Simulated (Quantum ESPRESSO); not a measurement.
## PrIn: the choice of smearing

Two starts of PrIn are run at each rung of the smearing.

Calculated with Quantum ESPRESSO 7.5; PBE; plane waves with SSSP 1.3 efficiency PBE potentials, no spin-orbit coupling (settings of the first rung).

### 1. Set-up

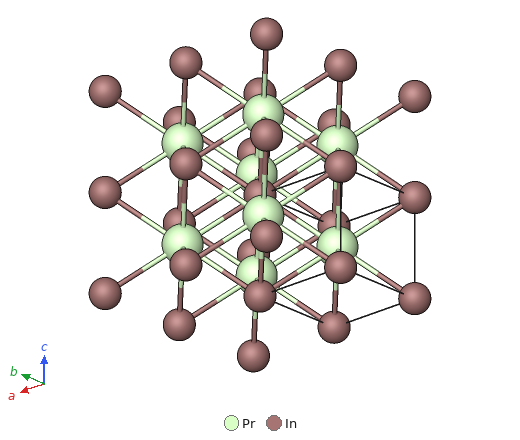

The cell as given, from a free direction (praseodymium light green, indium brown). 2×2×2 cells are drawn. Some periodic images of atoms are drawn too.

The cell comes from Materials Project 2023-11-01, a database of computed structures, and need not be the stable phase.

### 2. Rung 1, start ferro +

Contents of pw.in:

```
&CONTROL
  calculation = 'scf'
  prefix = 'pwscf'
  outdir = './tmp'
  pseudo_dir = './pseudo'
  disk_io = 'nowf'
  tprnfor = .true.
  tstress = .true.
/
&SYSTEM
  ibrav = 0
  celldm(1) = 8
  nat = 2
  ntyp = 2
  ecutwfc = 50
  ecutrho = 400
  nbnd = 21
  occupations = 'smearing'
  smearing = 'fd'
  degauss = 0.02204959
  nspin = 2
  starting_magnetization(1) = 0.1538
  starting_magnetization(2) = 0
/
&ELECTRONS
  conv_thr = 4d-09
  electron_maxstep = 150
  mixing_beta = 0.3
/
ATOMIC_SPECIES
Pr    140.9077 Pr.paw.z_13.atompaw.wentzcovitch.v1.2.upf
In    114.8180 In.pbe-dn-rrkjus_psl.0.2.2.UPF
CELL_PARAMETERS alat
   0.9209415555110    0.0000000000000    0.0000000000000
   0.0000000000000    0.9209415555110    0.0000000000000
   0.0000000000000    0.0000000000000    0.9209415555110
ATOMIC_POSITIONS crystal
Pr      0.5000000000    0.5000000000    0.5000000000
In      0.0000000000    0.0000000000    0.0000000000
K_POINTS automatic
8 8 8 0 0 0
```

Launch:

```console
> OMP_NUM_THREADS=1 mpirun -n 4 pw.x -nk 4 -in pw.in > pw.out
```

Output:

```text
Program PWSCF v.7.5 starts

     file Pr.paw.z_13.atompaw.wentzcovitch.v1.2.upf: wavefunction(s)  6S 0P 5D 0D 0F renormalized
     file In.pbe-dn-rrkjus_psl.0.2.2.UPF: wavefunction(s)  5S renormalized
     Message from routine setup:
     using ibrav=0 with symmetry is DISCOURAGED, use correct ibrav instead

     K-points division:     npool     =       4
     Subspace diagonalization in iterative solution of the eigenvalue problem:

     bravais-lattice index     =            0
     lattice parameter (alat)  =       8.0000  a.u.
     unit-cell volume          =     399.9136 (a.u.)^3
     number of atoms/cell      =            2
     number of atomic types    =            2
     number of electrons       =        26.00
     number of Kohn-Sham states=           21
     kinetic-energy cutoff     =      50.0000  Ry
     charge density cutoff     =     400.0000  Ry
     scf convergence threshold =      4.0E-09
     mixing beta               =       0.3000
     number of iterations used =            8  plain     mixing
     Exchange-correlation= PBE
                           (   1   4   3   4   0   0   0)

     celldm(1)=   8.000000  celldm(2)=   0.000000  celldm(3)=   0.000000
     celldm(4)=   0.000000  celldm(5)=   0.000000  celldm(6)=   0.000000

     crystal axes: (cart. coord. in units of alat)
               a(1) = (   0.920942   0.000000   0.000000 )
               a(2) = (   0.000000   0.920942   0.000000 )
               a(3) = (   0.000000   0.000000   0.920942 )

     reciprocal axes: (cart. coord. in units 2 pi/alat)
               b(1) = (  1.085845  0.000000  0.000000 )
               b(2) = (  0.000000  1.085845  0.000000 )
               b(3) = (  0.000000  0.000000  1.085845 )

     PseudoPot. # 1 for Pr read from file:
     Pr.paw.z_13.atompaw.wentzcovitch.v1.2.upf
     Pseudo is Projector augmented-wave + core cor, Zval = 13.0

     PseudoPot. # 2 for In read from file:
     In.pbe-dn-rrkjus_psl.0.2.2.UPF
     Pseudo is Ultrasoft + core correction, Zval = 13.0

     atomic species   valence    mass     pseudopotential
     Pr               13.00   140.90770     Pr( 1.00)
     In               13.00   114.81800     In( 1.00)

     Starting magnetic structure
     atomic species   magnetization
     Pr              0.154
     In              0.000

     48 Sym. Ops., with inversion, found

   Cartesian axes

     site n.     atom                  positions (alat units)
         1        Pr     tau(   1) = (   0.4604708   0.4604708   0.4604708  )
         2        In     tau(   2) = (   0.0000000   0.0000000   0.0000000  )

     number of k points=    35  Fermi-Dirac smearing, width (Ry)=  0.0220
                       cart. coord. in units 2pi/alat
        k(    1) = (   0.0000000   0.0000000   0.0000000), wk =   0.0019531
        k(    2) = (   0.0000000   0.0000000   0.1357307), wk =   0.0117188
        k(    3) = (   0.0000000   0.0000000   0.2714613), wk =   0.0117188
        k(    4) = (   0.0000000   0.0000000   0.4071920), wk =   0.0117188
        k(    5) = (   0.0000000   0.0000000  -0.5429226), wk =   0.0058594
        [... 30 further k-points ...]

     Dense  grid:    54171 G-vectors     FFT dimensions: (  48,  48,  48)

     Smooth grid:    19093 G-vectors     FFT dimensions: (  36,  36,  36)

     Generating pointlists ...
     new r_m :   0.3290 (alat units)  2.6319 (a.u.) for type    1
     new r_m :   0.3290 (alat units)  2.6319 (a.u.) for type    2

     Initial potential from superposition of free atoms

     starting charge      25.9889, renormalised to      26.0000
     Starting wfcs are   41 randomized atomic wfcs
     Checking if some PAW data can be deallocated...

     Self-consistent Calculation

     iteration #  1     ecut=    50.00 Ry     beta= 0.30
     Davidson diagonalization with overlap
     ethr =  1.00E-02,  avg # of iterations =  1.5

     total energy              =    -653.00122249 Ry
     estimated scf accuracy    <       0.62247230 Ry

     total magnetization       =     2.60 Bohr mag/cell
     absolute magnetization    =     2.60 Bohr mag/cell

     iteration #  2     ecut=    50.00 Ry     beta= 0.30
     Davidson diagonalization with overlap
     ethr =  2.39E-03,  avg # of iterations =  8.0

     total energy              =    -653.20521256 Ry
     estimated scf accuracy    <       2.85844139 Ry

     total magnetization       =     0.51 Bohr mag/cell
     absolute magnetization    =     0.52 Bohr mag/cell

     [... further iterations left out ...]

     iteration # 23     ecut=    50.00 Ry     beta= 0.30
     Davidson diagonalization with overlap
     ethr =  4.84E-11,  avg # of iterations =  7.6

     total energy              =    -653.31991023 Ry
     estimated scf accuracy    <       0.00000001 Ry

     total magnetization       =     2.43 Bohr mag/cell
     absolute magnetization    =     2.44 Bohr mag/cell

     iteration # 24     ecut=    50.00 Ry     beta= 0.30
     Davidson diagonalization with overlap
     ethr =  4.47E-11,  avg # of iterations =  1.9

     Magnetic moment per site  (integrated on atomic sphere of radius R)
     atom   1 (R=0.329)  charge= 10.9524  magn=  2.2353
     atom   2 (R=0.329)  charge= 12.0478  magn=  0.0129

     End of self-consistent calculation

     [... lines left out ...]
     the Fermi energy is    11.2875 ev

!    total energy              =    -653.31991023 Ry
     estimated scf accuracy    <          2.6E-09 Ry
     smearing contrib. (-TS)   =      -0.12502295 Ry
     internal energy E=F+TS    =    -653.19488728 Ry

     The total energy is F=E-TS. E is the sum of the following terms:
     one-electron contribution =     -57.98953896 Ry
     hartree contribution      =      51.04298158 Ry
     xc contribution           =     -59.78454592 Ry
     ewald contribution        =    -166.95697172 Ry
     one-center paw contrib.   =    -419.50681225 Ry

     total magnetization       =     2.43 Bohr mag/cell
     absolute magnetization    =     2.44 Bohr mag/cell

     convergence has been achieved in  24 iterations

     Forces acting on atoms (cartesian axes, Ry/au):

     atom    1 type  1   force =     0.00000000    0.00000000    0.00000000
     atom    2 type  2   force =     0.00000000    0.00000000    0.00000000

     Total force =     0.000000     Total SCF correction =     0.000000

     Computing stress (Cartesian axis) and pressure

          total   stress  (Ry/bohr**3)                   (kbar)     P=        6.99
   0.00004749   0.00000000   0.00000000            6.99        0.00        0.00
   0.00000000   0.00004749   0.00000000            0.00        6.99        0.00
   0.00000000   0.00000000   0.00004749            0.00        0.00        6.99

=------------------------------------------------------------------------------=
   JOB DONE.
=------------------------------------------------------------------------------=
```

Wall time 57 s (4 MPI ranks of Intel Xeon Platinum 8375C at 2.90GHz (Ice Lake), shared host); peak memory 0.87 GiB.

Spin moment in the atom's sphere by atom:

```tsv
atom	spin moment in the atom's sphere (μB)
Pr1	2.24
In2	0.01
```

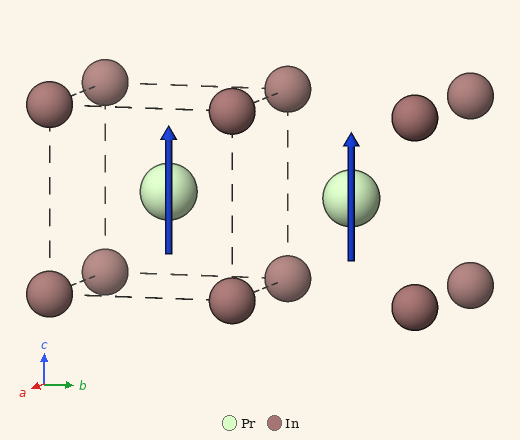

Spin moment in the atom's sphere as arrows, the longest 2.24 μB. Up and down stand for the sign. Arrows give size and sign along the axis of quantisation, drawn up and down the page. 1×2×1 cells are drawn. Some periodic images of atoms are drawn too.

This step gave:

```yaml
magnetization: 2.43 μB
final_state: ferromagnetic
```

### 3. Rung 1, start antiferro q=(0,1/2,1/2) +-

The wavevector q is in fractions of the reciprocal vectors of the crystal's primitive cell, as the cells of these inputs are built from it; moments change sign between cells as cos(2π q·R).

Contents of pw.in:

```
&CONTROL
  calculation = 'scf'
  prefix = 'pwscf'
  outdir = './tmp'
  pseudo_dir = './pseudo'
  disk_io = 'nowf'
  tprnfor = .true.
  tstress = .true.
/
&SYSTEM
  ibrav = 0
  celldm(1) = 8
  nat = 4
  ntyp = 3
  ecutwfc = 50
  ecutrho = 400
  nbnd = 35
  occupations = 'smearing'
  smearing = 'fd'
  degauss = 0.02204959
  nspin = 2
  starting_magnetization(1) = 0.1538
  starting_magnetization(2) = -0.1538
  starting_magnetization(3) = 0
/
&ELECTRONS
  conv_thr = 8d-09
  electron_maxstep = 150
  mixing_beta = 0.3
/
ATOMIC_SPECIES
Pr1   140.9077 Pr.paw.z_13.atompaw.wentzcovitch.v1.2.upf
Pr2   140.9077 Pr.paw.z_13.atompaw.wentzcovitch.v1.2.upf
In    114.8180 In.pbe-dn-rrkjus_psl.0.2.2.UPF
CELL_PARAMETERS alat
   0.9209415555110    0.0000000000000    0.0000000000000
   0.0000000000000    1.8418831110221    0.0000000000000
   0.0000000000000    0.9209415555110    0.9209415555110
ATOMIC_POSITIONS crystal
Pr1     0.5000000000    0.0000000000    0.5000000000
Pr2     0.5000000000    0.5000000000    0.5000000000
In      0.0000000000    0.0000000000    0.0000000000
In      0.0000000000    0.5000000000    0.0000000000
K_POINTS automatic
8 4 8 0 0 0
```

Output:

```text
     [... lines left out ...]
Program PWSCF v.7.5 starts
     [... lines left out ...]
     number of atoms/cell      =            4
     [... lines left out ...]
     number of electrons       =        52.00
     number of Kohn-Sham states=           35
     kinetic-energy cutoff     =      50.0000  Ry
     charge density cutoff     =     400.0000  Ry
     scf convergence threshold =      8.0E-09
     [... lines left out ...]
     16 Sym. Ops., with inversion, found ( 8 have fractional translation)
     [... lines left out ...]
     number of k points=    45  Fermi-Dirac smearing, width (Ry)=  0.0220
     [... lines left out ...]
     iteration # 31     ecut=    50.00 Ry     beta= 0.30
     [... lines left out ...]
     Magnetic moment per site  (integrated on atomic sphere of radius R)
     atom   1 (R=0.329)  charge= 10.9520  magn=  2.2469
     atom   2 (R=0.329)  charge= 10.9519  magn= -2.2468
     atom   3 (R=0.329)  charge= 12.0482  magn= -0.0000
     atom   4 (R=0.329)  charge= 12.0482  magn= -0.0000
     [... lines left out ...]
     the Fermi energy is    11.2977 ev
!    total energy              =   -1306.63850783 Ry
     estimated scf accuracy    <          6.0E-09 Ry
     smearing contrib. (-TS)   =      -0.24584613 Ry
     [... lines left out ...]
     total magnetization       =     0.00 Bohr mag/cell
     absolute magnetization    =     4.89 Bohr mag/cell
     convergence has been achieved in  31 iterations
     [... lines left out ...]
     Total force =     0.000000     Total SCF correction =     0.000000
     [... lines left out ...]
          total   stress  (Ry/bohr**3)                   (kbar)     P=        6.74
     [... lines left out ...]
```

It took 5.1 min on 4 MPI ranks; peak memory 1.7 GiB.

Spin moment in the atom's sphere by atom:

```tsv
atom	spin moment in the atom's sphere (μB)
Pr1	2.25
Pr2	-2.25
In3	0.00
In4	0.00
```

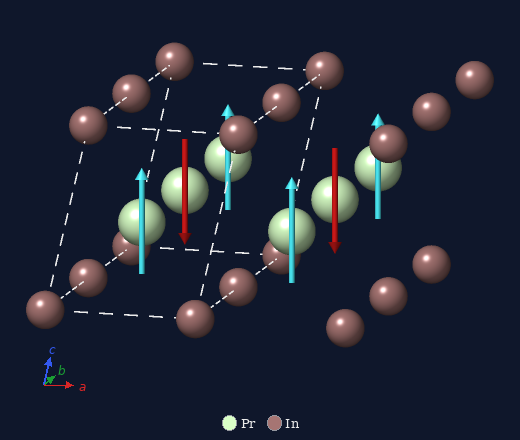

Spin moment in the atom's sphere as arrows, the longest 2.25 μB. Up and down stand for the sign. Arrows give size and sign along the axis of quantisation, drawn up and down the page. The two directions have two colours. 2×1×1 cells are drawn. Some periodic images of atoms are drawn too.

Read from the output:

| Property | Result |
| --- | --- |
| magnetization | 0 μB |
| final state | antiferromagnetic |

### 4. Rung 2, start ferro +

Contents of pw.in:

```
&CONTROL
  calculation = 'scf'
  prefix = 'pwscf'
  outdir = './tmp'
  pseudo_dir = './pseudo'
  disk_io = 'nowf'
  tprnfor = .true.
  tstress = .true.
/
&SYSTEM
  ibrav = 0
  celldm(1) = 8
  nat = 2
  ntyp = 2
  ecutwfc = 50
  ecutrho = 400
  nbnd = 21
  occupations = 'smearing'
  smearing = 'fd'
  degauss = 0.00734986
  nspin = 2
  starting_magnetization(1) = 0.1538
  starting_magnetization(2) = 0
/
&ELECTRONS
  conv_thr = 4d-09
  electron_maxstep = 150
  mixing_beta = 0.3
/
ATOMIC_SPECIES
Pr    140.9077 Pr.paw.z_13.atompaw.wentzcovitch.v1.2.upf
In    114.8180 In.pbe-dn-rrkjus_psl.0.2.2.UPF
CELL_PARAMETERS alat
   0.9209415555110    0.0000000000000    0.0000000000000
   0.0000000000000    0.9209415555110    0.0000000000000
   0.0000000000000    0.0000000000000    0.9209415555110
ATOMIC_POSITIONS crystal
Pr      0.5000000000    0.5000000000    0.5000000000
In      0.0000000000    0.0000000000    0.0000000000
K_POINTS automatic
8 8 8 0 0 0
```

Output:

```text
     [... lines left out ...]
Program PWSCF v.7.5 starts
     [... lines left out ...]
     number of atoms/cell      =            2
     [... lines left out ...]
     number of electrons       =        26.00
     number of Kohn-Sham states=           21
     kinetic-energy cutoff     =      50.0000  Ry
     charge density cutoff     =     400.0000  Ry
     scf convergence threshold =      4.0E-09
     [... lines left out ...]
     48 Sym. Ops., with inversion, found
     [... lines left out ...]
     number of k points=    35  Fermi-Dirac smearing, width (Ry)=  0.0073
     [... lines left out ...]
     iteration # 16     ecut=    50.00 Ry     beta= 0.30
     [... lines left out ...]
     Magnetic moment per site  (integrated on atomic sphere of radius R)
     atom   1 (R=0.329)  charge= 10.9405  magn=  2.3422
     atom   2 (R=0.329)  charge= 12.0538  magn=  0.0304
     [... lines left out ...]
     the Fermi energy is    11.2384 ev
!    total energy              =    -653.25858427 Ry
     estimated scf accuracy    <          3.8E-09 Ry
     smearing contrib. (-TS)   =      -0.01961066 Ry
     [... lines left out ...]
     total magnetization       =     2.62 Bohr mag/cell
     absolute magnetization    =     2.62 Bohr mag/cell
     convergence has been achieved in  16 iterations
     [... lines left out ...]
     Total force =     0.000000     Total SCF correction =     0.000000
     [... lines left out ...]
          total   stress  (Ry/bohr**3)                   (kbar)     P=        0.06
     [... lines left out ...]
```

Elapsed: 42 s, on 4 MPI ranks; peak memory 0.86 GiB; 2.8 min of CPU time.

Read from the output:

| Item | Value |
| --- | --- |
| magnetization | 2.618 μB |
| final state | ferromagnetic |
| largest moment | 2.342 μB |

### 5. Rung 2, start antiferro q=(0,1/2,1/2) +-

Contents of pw.in:

```
&CONTROL
  calculation = 'scf'
  prefix = 'pwscf'
  outdir = './tmp'
  pseudo_dir = './pseudo'
  disk_io = 'nowf'
  tprnfor = .true.
  tstress = .true.
/
&SYSTEM
  ibrav = 0
  celldm(1) = 8
  nat = 4
  ntyp = 3
  ecutwfc = 50
  ecutrho = 400
  nbnd = 35
  occupations = 'smearing'
  smearing = 'fd'
  degauss = 0.00734986
  nspin = 2
  starting_magnetization(1) = 0.1538
  starting_magnetization(2) = -0.1538
  starting_magnetization(3) = 0
/
&ELECTRONS
  conv_thr = 8d-09
  electron_maxstep = 150
  mixing_beta = 0.3
/
ATOMIC_SPECIES
Pr1   140.9077 Pr.paw.z_13.atompaw.wentzcovitch.v1.2.upf
Pr2   140.9077 Pr.paw.z_13.atompaw.wentzcovitch.v1.2.upf
In    114.8180 In.pbe-dn-rrkjus_psl.0.2.2.UPF
CELL_PARAMETERS alat
   0.9209415555110    0.0000000000000    0.0000000000000
   0.0000000000000    1.8418831110221    0.0000000000000
   0.0000000000000    0.9209415555110    0.9209415555110
ATOMIC_POSITIONS crystal
Pr1     0.5000000000    0.0000000000    0.5000000000
Pr2     0.5000000000    0.5000000000    0.5000000000
In      0.0000000000    0.0000000000    0.0000000000
In      0.0000000000    0.5000000000    0.0000000000
K_POINTS automatic
8 4 8 0 0 0
```

Output:

```text
     [... lines left out ...]
Program PWSCF v.7.5 starts
     [... lines left out ...]
     number of atoms/cell      =            4
     [... lines left out ...]
     number of electrons       =        52.00
     number of Kohn-Sham states=           35
     kinetic-energy cutoff     =      50.0000  Ry
     charge density cutoff     =     400.0000  Ry
     scf convergence threshold =      8.0E-09
     [... lines left out ...]
     16 Sym. Ops., with inversion, found ( 8 have fractional translation)
     [... lines left out ...]
     number of k points=    45  Fermi-Dirac smearing, width (Ry)=  0.0073
     [... lines left out ...]
     iteration # 48     ecut=    50.00 Ry     beta= 0.30
     [... lines left out ...]
     Magnetic moment per site  (integrated on atomic sphere of radius R)
     atom   1 (R=0.329)  charge= 10.9379  magn=  2.2928
     atom   2 (R=0.329)  charge= 10.9378  magn= -2.2920
     atom   3 (R=0.329)  charge= 12.0538  magn= -0.0000
     atom   4 (R=0.329)  charge= 12.0538  magn= -0.0000
     [... lines left out ...]
     the Fermi energy is    11.2291 ev
!    total energy              =   -1306.51725670 Ry
     estimated scf accuracy    <          4.7E-09 Ry
     smearing contrib. (-TS)   =      -0.03632584 Ry
     [... lines left out ...]
     total magnetization       =     0.00 Bohr mag/cell
     absolute magnetization    =     5.07 Bohr mag/cell
     convergence has been achieved in  48 iterations
     [... lines left out ...]
     Total force =     0.000000     Total SCF correction =     0.000000
     [... lines left out ...]
          total   stress  (Ry/bohr**3)                   (kbar)     P=       -0.49
     [... lines left out ...]
```

Run time: 7.4 min. Hardware: 4 MPI ranks; peak memory 1.7 GiB; 30 min of CPU time.

Read from the output:

* magnetization: 0 μB
* final state: antiferromagnetic
* largest moment: 2.293 μB

### 6. Rung 3, start ferro +

Contents of pw.in:

```
&CONTROL
  calculation = 'scf'
  prefix = 'pwscf'
  outdir = './tmp'
  pseudo_dir = './pseudo'
  disk_io = 'nowf'
  tprnfor = .true.
  tstress = .true.
/
&SYSTEM
  ibrav = 0
  celldm(1) = 8
  nat = 2
  ntyp = 2
  ecutwfc = 50
  ecutrho = 400
  nbnd = 21
  occupations = 'smearing'
  smearing = 'fd'
  degauss = 0.00183747
  nspin = 2
  starting_magnetization(1) = 0.1538
  starting_magnetization(2) = 0
/
&ELECTRONS
  conv_thr = 4d-09
  electron_maxstep = 150
  mixing_beta = 0.3
/
ATOMIC_SPECIES
Pr    140.9077 Pr.paw.z_13.atompaw.wentzcovitch.v1.2.upf
In    114.8180 In.pbe-dn-rrkjus_psl.0.2.2.UPF
CELL_PARAMETERS alat
   0.9209415555110    0.0000000000000    0.0000000000000
   0.0000000000000    0.9209415555110    0.0000000000000
   0.0000000000000    0.0000000000000    0.9209415555110
ATOMIC_POSITIONS crystal
Pr      0.5000000000    0.5000000000    0.5000000000
In      0.0000000000    0.0000000000    0.0000000000
K_POINTS automatic
8 8 8 0 0 0
```

Output:

```text
     [... lines left out ...]
Program PWSCF v.7.5 starts
     [... lines left out ...]
     number of atoms/cell      =            2
     [... lines left out ...]
     number of electrons       =        26.00
     number of Kohn-Sham states=           21
     kinetic-energy cutoff     =      50.0000  Ry
     charge density cutoff     =     400.0000  Ry
     scf convergence threshold =      4.0E-09
     [... lines left out ...]
     48 Sym. Ops., with inversion, found
     [... lines left out ...]
     number of k points=    35  Fermi-Dirac smearing, width (Ry)=  0.0018
     [... lines left out ...]
     iteration # 18     ecut=    50.00 Ry     beta= 0.30
     [... lines left out ...]
     Magnetic moment per site  (integrated on atomic sphere of radius R)
     atom   1 (R=0.329)  charge= 10.9413  magn=  2.3844
     atom   2 (R=0.329)  charge= 12.0533  magn=  0.0361
     [... lines left out ...]
     the Fermi energy is    11.2308 ev
!    total energy              =    -653.24654676 Ry
     estimated scf accuracy    <          2.5E-09 Ry
     smearing contrib. (-TS)   =      -0.00296330 Ry
     [... lines left out ...]
     total magnetization       =     2.71 Bohr mag/cell
     absolute magnetization    =     2.71 Bohr mag/cell
     convergence has been achieved in  18 iterations
     [... lines left out ...]
     Total force =     0.000000     Total SCF correction =     0.000000
     [... lines left out ...]
          total   stress  (Ry/bohr**3)                   (kbar)     P=       -0.93
     [... lines left out ...]
```

Wall time 46 s (4 MPI ranks); peak memory 0.87 GiB; 3 min of CPU time.

This step gave:

```yaml
magnetization: 2.709 μB
final_state: ferromagnetic
largest_moment: 2.384 μB
```

[end of part 1 of 3]

[Logs and program files are shortened in this print: banners, set-up blocks, solver, clock and traceback lines can be left out without a mark of their own.]

[Logs are printed without paths, hosts, clocks, repeated set-up lines and the standing remarks that a program may print on its own settings, such as how far it seeks lower states.]

[Hosts, paths, dates, database ids (printed as entryN), source tags and the programs' standing remarks are cut or masked in the printed files.]

[Where a cell is said to come from a database of computed structures, the database is the Materials Project.]
